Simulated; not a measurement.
**Cost against accuracy in the optics of TePtSe (model structure)**

Settings are changed, step by step, from a base run on TePtSe (model structure). The cell was made here by substitution or stacking, whether or not such a phase is known.

Method: DFT, PBE, plane-wave PAW, default files, scalar-relativistic, independent-particle optical response without local fields.

## 1. The structure

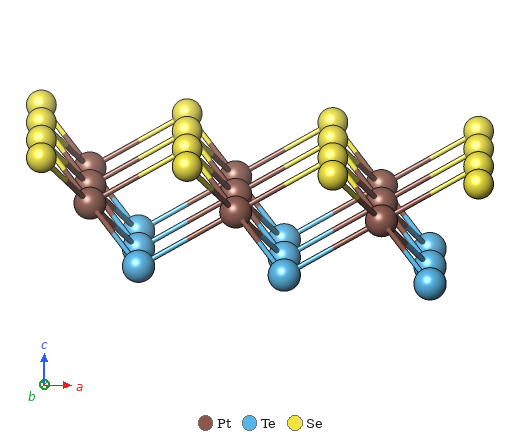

Start, viewed nearly edge on; platinum brown, tellurium blue, selenium yellow. 3×3×1 cells are drawn. Bonds to atoms that aren't drawn are left out. Some periodic images of atoms are drawn too.

The cell holds 3 atoms: 1 Pt, 1 Te and 1 Se. Its edges and angles: a = 3.852 Å, b = 3.852 Å, c = 28.796 Å, α = 90.0°, β = 90.0°, γ = 120.0°. The Te of the upper face replaced by Se in a single layer of Te2Pt. Vacuum lies along c. The height across the vacuum is the one that the program set for its solve, not the one typed.

## 2. Relaxation

Spectra hang on bond lengths, so the cell is first brought to its minimum.

This step: DFT, PBE, plane-wave PAW, default files, scalar-relativistic, relaxation.

Input file input.yaml:

```yaml
crystal:
  lattice:
    - [3.85232524, 0.0, 0.0]
    - [-1.92616262, 3.33621152, 0.0]
    - [0.0, 0.0, 18.6005]
  atoms:
    - { symbol: Pt, position: [0.33333333, 0.66666667, 0.5] }
    - { symbol: Te, position: [0.66666667, 0.33333333, 0.43284462] }
    - { symbol: Se, position: [0.0, 0.0, 0.56715538] }
  periodic: [true, true, false]
kpoints:
  mp_grid: { grid: [8, 8, 1] }
scf:
  occupations: { method: fermi_dirac, width: 0.05 }
hamiltonian:
  xc: pbe
  pseudopotentials: { kind: paw }
output:
  forces: true
  stress: true
relax:
  f_tol: 0.02
  max_steps: 50
  cell: {}
```

Command:

```
dft run input.yaml --threads 4 --pin off --max-ram 8192MiB --backend cpu --events-out ev --progress --plain --runs-dir out
```

Numbers of over 12 decimals in the logs are rounded to 6 here.

Output:

```text
[...]
F+E_penalty+E_count = -24973.10939101 eV   max|allowed force component| = 4.149e-3 eV/Å   (the final SCF, on the basis selected at the relaxed cell)
  cell:  # Å, volume = 377.8493 Å³
    - [3.892460, 1.4852859394972103e-18, 0]
    - [-1.946230, 3.370969, 0]
    - [0, 0, 28.796495]
  atoms:
    - { symbol: Pt, position: [0.333333, 0.666667, 0.324341] }
    - { symbol: Te, position: [0.666667, 0.333333, 0.275463] }
    - { symbol: Se, position: [2.2805697084690296e-18, 0, 0.369090] }
[key lines of the parts left out:]
SCF converged after 8 iterations
Free energy (F): -24973.109391 eV
Fermi energy:    -4.743969 eV
P = ½ c Tr σ = 0.0114 N/m
```

It took 11 s on 4 threads of Intel Xeon 6975P-C (Granite Rapids), shared host; peak memory 0.74 GiB.

With the open boundary the program solves in a cell lengthened to 28.8 Å along the normal; volumes below are of that cell.

Step by step:

```csv
step,energy less that of the first step (eV),largest force component (eV/Å),volume (Å³)
1,0.0000,2.1355,370.10
2,-0.1752,0.8360,375.55
3,-0.2155,0.2525,374.99
4,-0.2192,0.0183,375.43
5,-0.2197,0.0338,377.24
6,-0.2198,0.0041,377.85
7*,-0.2201,0.0041,377.85
```

Relaxation steps marked * repeat the geometry before them on a plane-wave basis chosen anew for their cell, so energy and pressure can jump there.

The run keeps the 6 symmetry operations that it works with, so distortions that break them were not tested.

```csv
cell as run,before,after,change
a (Å),3.852,3.892,+1.0 %
b (Å),3.852,3.892,+1.0 %
```

The atoms that moved most (Å, along periodic axes as changes of fractional coordinates times the final cell, across vacuum about the mean position):

```csv
atom,dx,dy,dz,length
Te2,0.000,0.000,-0.119,0.119
Se3,0.000,0.000,0.079,0.079
Pt1,0.000,0.000,0.040,0.040
```

Final coordinates:

```xyz
3
Lattice="3.8925 0.0000 0.0000 -1.9462 3.3710 0.0000 0.0000 0.0000 28.7965" Properties=species:S:1:pos:R:3
Pt    0.0000    2.2473    9.3399
Te    1.9462    1.1237    7.9324
Se    0.0000    0.0000   10.6285
```

The relaxation ends with a largest force component of 0.0041 eV/Å.

## 3. Spectrum

With the density converged, the vertical transitions are summed over the zone.

This step: DFT, PBE, plane-wave PAW, default files, scalar-relativistic, independent-particle optical response without local fields.

Input file input.yaml:

```yaml
crystal:
  lattice:
    - [3.8924600384, 0.0, 0.0]
    - [-1.9462300192, 3.3709692764, 0.0]
    - [0.0, 0.0, 28.7964945828]
  atoms:
    - { symbol: Pt, position: [0.3333333333, 0.6666666667, 0.3243405876] }
    - { symbol: Te, position: [0.6666666667, 0.3333333333, 0.2754630999] }
    - { symbol: Se, position: [0.0, 0.0, 0.3690902839] }
  periodic: [true, true, false]
kpoints:
  mp_grid: { grid: [8, 8, 1] }
scf:
  occupations: { method: fixed }
hamiltonian:
  xc: pbe
  pseudopotentials: { kind: paw }
output:
  optics:
    e_range: [0, 12]
    de: 0.05
    sigma: 0.1
    nscf_kmesh: { grid: [15, 15, 1] }
    bands: { spectra_wanted_up_to: 12 }
```

Output:

```text
[...]
Crystal: 3 atoms, lattice volume = 377.849 Å³
Basis set: ecut = 420 eV, 7441 PW (Γ)
Bands: 30, of which v1, the nominal top of the filled ones, is band 25 counted from 1 (24 counted from 0)
[...]
k-points: 10 of 64 (time reversal used)
[...]
SCF 1 converged in 13 iterations: F = -24973.109382 eV  dr2 = 5.27e-12
[...]
SCF converged after 13 iterations
Free energy (F): -24973.109382 eV
[...]
Fermi energy:    -5.247972 eV
[...]
(head of the table of spectra)
# eps_inf(xx yy zz) = 5.640128 5.640128 2.798767
# eps_inf_bands = all
# eps_inf_summed_bands(xx yy zz) = 5.602814 5.602814 2.759583
# eps_inf_completed(xx yy zz) = 5.640128 5.640128 2.798767
# k_sum = mesh_cells
# eps2_relative_error = 0.0011
# eps_inf_relative_error = 0.0038
# f_sum_n_eff(xx yy zz) = 22.028189 22.028189 21.731505 of n_electrons = 50.000000
# f_sum_n_eff_momentum_only(xx yy zz) = 16.788766 16.788766 16.526094
# n_bands = 71
# n_bands_set_by = photon_energy
# valid_up_to_ev = 17.968198
# evaluated_top_ev = 118.250000
# all_electron_strengths = true
# band_completion = completed
# lanczos_steps = 9
# wanted_up_to_ev = 12.000000
# change_inside_cells = 0.0004 (estimated)
```

It took 33 s on 4 threads; peak memory 1.5 GiB.

Read-outs, printed or worked out from the files:

```
static polarisability along x                         : 10.63 Å
onset (0.5 % absorbance, or the direct gap if higher) : 1.222 eV
strongest absorbance peak                             : 5.610 eV
peak absorbance                                       : 20.01 %
least direct gap on the mesh                          : 1.222 eV
bands summed                                          : 71
spectra valid up to                                   : 17.97 eV
program's estimate of the k-sum error in Im epsilon   : 0.11 %
electrons in the f-sum                                : 22.03
```

The absorbance of the free sheet, E ∥ x or y has structure finer than the step of the table below, so its rows give means over 0.5 eV, whole bins alone (the curve runs from 0 to 12 eV). Peaks (eV: height): 1.50: 16.9, 2.60: 16.1, 5.60: 20.0, 10.95: 12.8.

The absorbance of the free sheet, E ∥ x or y by photon energy; means over each step:

```csv
photon energy (eV),"absorbance of the free sheet, E ∥ x or y (%)"
0.5,0
1.0,1.62
1.5,14.5
2.0,12.1
2.5,13.0
3.0,10.3
3.5,9.22
4.0,6.51
4.5,6.07
5.0,9.87
5.5,17.2
6.0,14.5
6.5,11.0
7.0,5.59
7.5,5.31
8.0,5.02
8.5,5.70
9.0,7.83
9.5,7.06
10.0,8.61
10.5,9.91
11.0,10.5
11.5,9.38
```

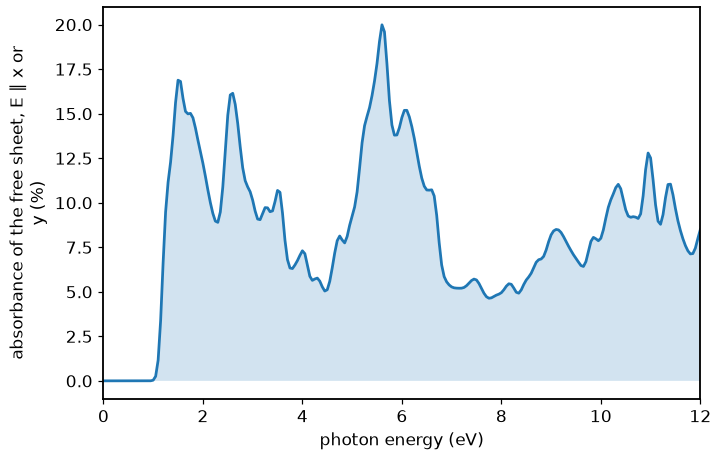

Absorbance of the free sheet, E ∥ x or y against photon energy.

## 4. Line width, 0.03 eV

The broadening is typed; it stands in for lifetimes and for the finite mesh, and it sets peak heights.

input.yaml: that of step 3 with these lines changed.

```diff
@@ -21,3 +21,3 @@
     de: 0.05
-    sigma: 0.1
+    sigma: 0.03
     nscf_kmesh: { grid: [15, 15, 1] }
```

Output:

```text
[...]
Crystal: 3 atoms, lattice volume = 377.849 Å³
Basis set: ecut = 420 eV, 7441 PW (Γ)
Bands: 30, of which v1, the nominal top of the filled ones, is band 25 counted from 1 (24 counted from 0)
[...]
k-points: 10 of 64 (time reversal used)
[...]
SCF 1 converged in 13 iterations: F = -24973.109382 eV  dr2 = 5.27e-12
[...]
SCF converged after 13 iterations
Free energy (F): -24973.109382 eV
[...]
Fermi energy:    -5.247972 eV
[...]
(head of the table of spectra)
# eps_inf(xx yy zz) = 5.634211 5.634211 2.797975
# eps_inf_bands = all
# eps_inf_summed_bands(xx yy zz) = 5.596167 5.596167 2.758111
# eps_inf_completed(xx yy zz) = 5.634211 5.634211 2.797975
# k_sum = mesh_cells
# eps2_relative_error = 0.0008
# eps_inf_relative_error = 0.0038
# f_sum_n_eff(xx yy zz) = 21.907672 21.907672 21.602891 of n_electrons = 50.000000
# f_sum_n_eff_momentum_only(xx yy zz) = 16.726092 16.726092 16.457865
# n_bands = 70
# n_bands_set_by = photon_energy
# valid_up_to_ev = 18.002341
# evaluated_top_ev = 117.700000
# all_electron_strengths = true
# band_completion = completed
# lanczos_steps = 9
# wanted_up_to_ev = 12.000000
# change_inside_cells = 0.0004 (estimated)
```

It took 37 s on 4 threads; peak memory 1.4 GiB.

Numbers from this step:

| Property | Result |
| --- | --- |
| static polarisability along x | 10.62 Å |
| strongest absorbance peak | 5.622 eV |
| peak absorbance | 23.07 % |
| bands summed | 70 |
| spectra valid up to | 18.00 eV |
| program's estimate of the k-sum error in Im epsilon | 0.08 % |
| electrons in the f-sum | 21.91 |

The absorbance of the free sheet has structure finer than the step of the table below, so its rows give means over 0.5 eV, whole bins alone (the curve runs from 0 to 12 eV). Peaks (eV: height): base run 1.50: 16.9, 2.60: 16.1, 5.60: 20.0, 10.95: 12.8; line width, 0.03 eV 1.50: 20.8, 2.55: 18.0, 3.55: 14.0, 5.60: 22.6, 10.35: 12.5, 10.95: 14.8, 11.35: 12.2.

The runs together. The absorbance of the free sheet by photon energy; means over each step:

```csv
photon energy (eV),base run (%),"line width, 0.03 eV (%)"
0.5,0,0
1.0,1.62,1.44
1.5,14.5,14.6
2.0,12.1,12.1
2.5,13.0,13.1
3.0,10.3,10.1
3.5,9.22,9.22
4.0,6.51,6.44
4.5,6.07,6.09
5.0,9.87,9.81
5.5,17.2,17.3
6.0,14.5,14.4
6.5,11.0,11.0
7.0,5.59,5.41
7.5,5.31,5.31
8.0,5.02,5.06
8.5,5.70,5.66
9.0,7.83,7.86
9.5,7.06,6.94
10.0,8.61,8.67
10.5,9.91,9.96
11.0,10.5,10.3
11.5,9.38,9.46
```

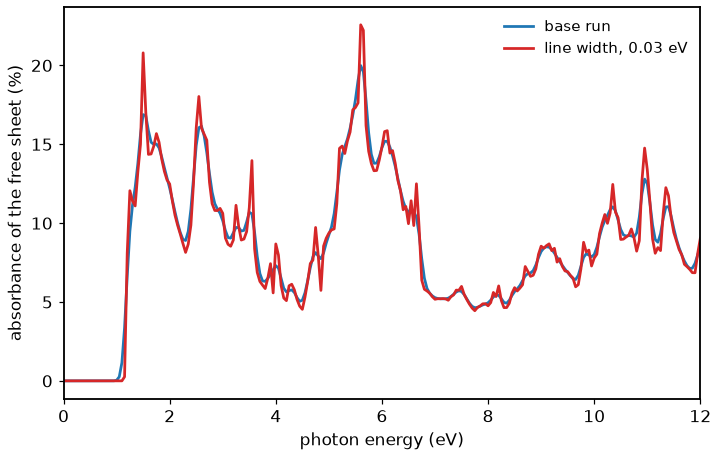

Absorbance of the free sheet, plotted against photon energy.

The static polarisability stays at 10.6 Å, the least direct gap stays at 1.22 eV, the onset stays at 1.22 eV and the strongest peak goes from 5.61 to 5.62 eV, at about the same cost.

## 5. Spin-orbit coupling

Spin-orbit coupling splits p, d and f bands, most on heavy atoms, and doubles the states to solve for.

This step: DFT, PBE, plane-wave PAW, default files, with spin-orbit coupling, independent-particle optical response without local fields.

input.yaml: that of step 4 with these lines changed.

```diff
@@ -16,3 +16,6 @@
   xc: pbe
-  pseudopotentials: { kind: paw }
+  pseudopotentials: { kind: paw_fr }
+magnetization:
+  noncollinear: true
+  spin_orbit: true
 output:
@@ -21,3 +24,3 @@
     de: 0.05
-    sigma: 0.03
+    sigma: 0.1
     nscf_kmesh: { grid: [15, 15, 1] }
```

Output:

```text
[...]
Crystal: 3 atoms, lattice volume = 377.849 Å³
Basis set: ecut = 420 eV, 7441 PW (Γ)
Bands: 60, of which v1, the nominal top of the filled ones, is band 50 counted from 1 (49 counted from 0)
[...]
k-points: 10 of 64 (time reversal used)
[...]
SCF 1 converged in 14 iterations: F = -25010.575537 eV  dr2 = 8.00e-12
[...]
SCF converged after 14 iterations
Magnetization: |M| = 0.0000 μB,  M = (+0.0000, +0.0000, +0.0000) μB
[...]
Free energy (F): -25010.575537 eV
[...]
Fermi energy:    -4.978775 eV
[...]
(head of the table of spectra)
# eps_inf(xx yy zz) = 5.657204 5.657204 2.766720
# eps_inf_bands = all
# eps_inf_summed_bands(xx yy zz) = 5.620332 5.620332 2.728036
# eps_inf_completed(xx yy zz) = 5.657204 5.657204 2.766720
# k_sum = mesh_cells
# eps2_relative_error = 0.0008
# eps_inf_relative_error = 0.0039
# f_sum_n_eff(xx yy zz) = 22.105499 22.105499 21.814059 of n_electrons = 50.000000
# f_sum_n_eff_momentum_only(xx yy zz) = 16.877617 16.877617 16.611405
# n_bands = 143
# n_bands_set_by = photon_energy
# valid_up_to_ev = 17.924311
# evaluated_top_ev = 118.150000
# all_electron_strengths = true
# band_completion = completed
# lanczos_steps = 8
# wanted_up_to_ev = 12.000000
# change_inside_cells = 0.0003 (estimated)
```

Elapsed: 4.3 min, on 4 threads; peak memory 3.8 GiB.

This step gave:

```
static polarisability along x                         : 10.67 Å
onset (0.5 % absorbance, or the direct gap if higher) : 1.068 eV
strongest absorbance peak                             : 5.753 eV
peak absorbance                                       : 15.61 %
least direct gap on the mesh                          : 1.068 eV
bands summed                                          : 143
spectra valid up to                                   : 17.92 eV
electrons in the f-sum                                : 22.11
```

The absorbance of the free sheet has structure finer than the step of the table below, so its rows give means over 1 eV, whole bins alone (the curve runs from 0 to 12 eV). Peaks (eV: height): base run 1.5: 16.9, 2.6: 16.1, 5.6: 20.0, 10.9: 12.8; spin-orbit coupling 1.6: 13.3, 5.8: 15.6, 10.8: 11.2.

The runs together. Table of absorbance of the free sheet by photon energy; means over each step:

```csv
photon energy (eV),base run (%),spin-orbit coupling (%)
1,4.11,4.67
2,12.7,12.0
3,11.4,11.1
4,6.77,7.58
5,10.6,11.2
6,14.9,13.8
7,6.69,7.33
8,5.08,5.61
9,7.34,7.42
10,8.62,8.49
11,10.2,9.60
```

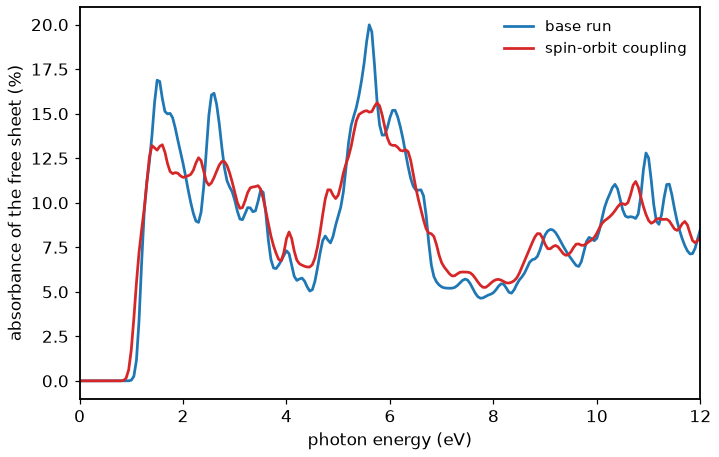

Absorbance of the free sheet against photon energy.

The static polarisability goes from 10.6 to 10.7 Å, the least direct gap goes from 1.22 to 1.07 eV, the onset goes from 1.22 to 1.07 eV and the strongest peak goes from 5.61 to 5.75 eV, at 7.8 times the base run's time.

## 6. One more variant

In this try the input is made faulty on purpose, to show what that does.

This step: DFT, PBE, plane-wave PAW, default files, scalar-relativistic, independent-particle optical response without local fields.

input.yaml, the sections that differ from step 5:

```yaml
scf:
  occupations: { method: fixed }
  max_iter: 60
hamiltonian:
  xc: pbe
  pseudopotentials: { kind: paw }
output:
  optics:
    e_range: [0, 12]
    de: 0.05
    sigma: "0.1 ev"
    nscf_kmesh: { grid: [15, 15, 1] }
    bands: { spectra_wanted_up_to: 12 }
# crystal, kpoints: as in step 5
# magnetization: removed
```

Output:

```text
Error: YAML parse error: error: line 23 column 12: unknown unit factor `ev` — a unit is read by its exact case: `eV` is a unit here, `ev` is not
  --> <input>:23:12
   |
21 |     e_range: [0, 12]
22 |     de: 0.05
23 |     sigma: "0.1 ev"
   |            ^ unknown unit factor `ev` — a unit is read by its exact case: `eV` is a unit here, `ev` is not
24 |     nscf_kmesh: { grid: [15, 15, 1] }
25 |     bands: { spectra_wanted_up_to: 12 }
   |
```

Run time: 0.02 s. Hardware: 4 threads; peak memory 0.03 GiB.

The run ended with an error.

The program's message: “Error: YAML parse error: error: line 23 column 12: unknown unit factor `ev` — a unit is read by its exact case: `eV` is a unit here, `ev` is not”

The change that led to it: output.optics.sigma = "0.1 ev".

The cure is to go back to the base run's input.

## 7. Scissors of 1 eV

The gap is opened by hand; the transitions move up and the static response falls.

input.yaml: that of step 6 with these lines changed.

```diff
@@ -14,3 +14,2 @@
   occupations: { method: fixed }
-  max_iter: 60
 hamiltonian:
@@ -22,3 +21,4 @@
     de: 0.05
-    sigma: "0.1 ev"
+    sigma: 0.1
+    scissors: 1.0
     nscf_kmesh: { grid: [15, 15, 1] }
```

Output:

```text
[...]
Crystal: 3 atoms, lattice volume = 377.849 Å³
Basis set: ecut = 420 eV, 7441 PW (Γ)
Bands: 30, of which v1, the nominal top of the filled ones, is band 25 counted from 1 (24 counted from 0)
[...]
k-points: 10 of 64 (time reversal used)
[...]
SCF 1 converged in 13 iterations: F = -24973.109382 eV  dr2 = 5.27e-12
[...]
SCF converged after 13 iterations
Free energy (F): -24973.109382 eV
[...]
Fermi energy:    -5.247972 eV
[...]
(head of the table of spectra)
# eps_inf(xx yy zz) = 4.191977 4.191977 2.433064
# eps_inf_bands = all
# eps_inf_summed_bands(xx yy zz) = 4.151006 4.151006 2.390350
# eps_inf_completed(xx yy zz) = 4.191977 4.191977 2.433064
# k_sum = mesh_cells
# eps2_relative_error = 0.0011
# eps_inf_relative_error = 0.0039
# f_sum_n_eff(xx yy zz) = 21.203463 21.203463 20.891679 of n_electrons = 50.000000
# f_sum_n_eff_momentum_only(xx yy zz) = 16.327210 16.327210 16.076858
# n_bands = 65
# n_bands_set_by = photon_energy
# valid_up_to_ev = 17.763455
# evaluated_top_ev = 118.600000
# all_electron_strengths = true
# band_completion = completed
# lanczos_steps = 9
# wanted_up_to_ev = 12.000000
# change_inside_cells = 0.0007 (estimated)
```

It took 33 s on 4 threads; peak memory 1.4 GiB; 2.1 min of CPU time.

Read-outs, printed or worked out from the files:

- static polarisability along x: 7.315 Å
- onset (0.5 % absorbance, or the direct gap if higher): 2.222 eV
- strongest absorbance peak: 2.517 eV
- peak absorbance: 24.98 %
- least direct gap on the mesh: 2.222 eV
- bands summed: 65
- spectra valid up to: 17.76 eV
- program's estimate of the k-sum error in Im epsilon: 0.11 %
- electrons in the f-sum: 21.20

The absorbance of the free sheet has structure finer than the step of the table below, so its rows give means over 0.5 eV, whole bins alone (the curve runs from 0 to 12 eV). Peaks (eV: height): base run 1.50: 16.9, 2.60: 16.1, 5.60: 20.0, 10.95: 12.8; scissors of 1 eV 2.50: 24.9, 3.60: 20.9, 6.60: 22.6.

The runs together. Table of absorbance of the free sheet by photon energy; means over each step:

```csv
photon energy (eV),base run (%),scissors of 1 eV (%)
0.5,0,0
1.0,1.62,0
1.5,14.5,0
2.0,12.1,2.78
2.5,13.0,21.7
3.0,10.3,17.1
3.5,9.22,17.2
4.0,6.51,13.3
4.5,6.07,11.5
5.0,9.87,8.00
5.5,17.2,7.31
6.0,14.5,11.6
6.5,11.0,19.7
7.0,5.59,16.5
7.5,5.31,12.4
8.0,5.02,6.33
8.5,5.70,5.97
9.0,7.83,5.61
9.5,7.06,6.32
10.0,8.61,8.62
10.5,9.91,7.74
11.0,10.5,9.39
11.5,9.38,10.7
```

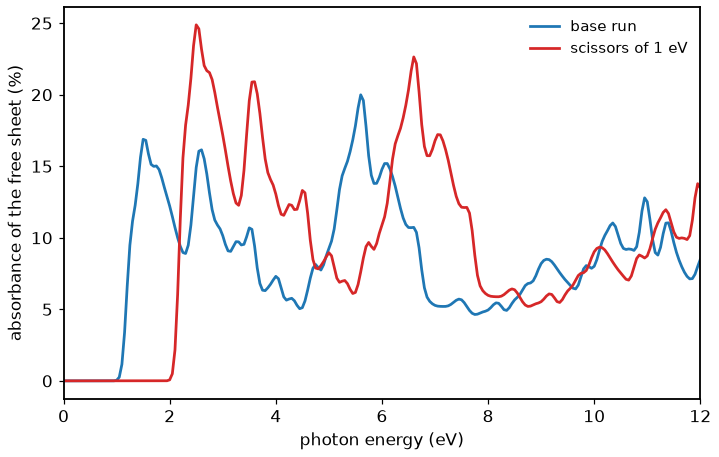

Absorbance of the free sheet, plotted against photon energy.

The static polarisability goes from 10.6 to 7.31 Å, the least direct gap goes from 1.22 to 2.22 eV, the onset goes from 1.22 to 2.22 eV and the strongest peak, at 5.61 eV before, now lies at 2.52 eV, at about the same cost.

(Continued in part 2 of 2.)

[Logs are printed without paths, hosts, clocks, repeated set-up lines and the standing remarks that a program may print on its own settings, such as how far it seeks lower states.]

[Hosts, paths, dates, database ids (printed as entryN), source tags and the programs' standing remarks are cut or masked in the printed files.]
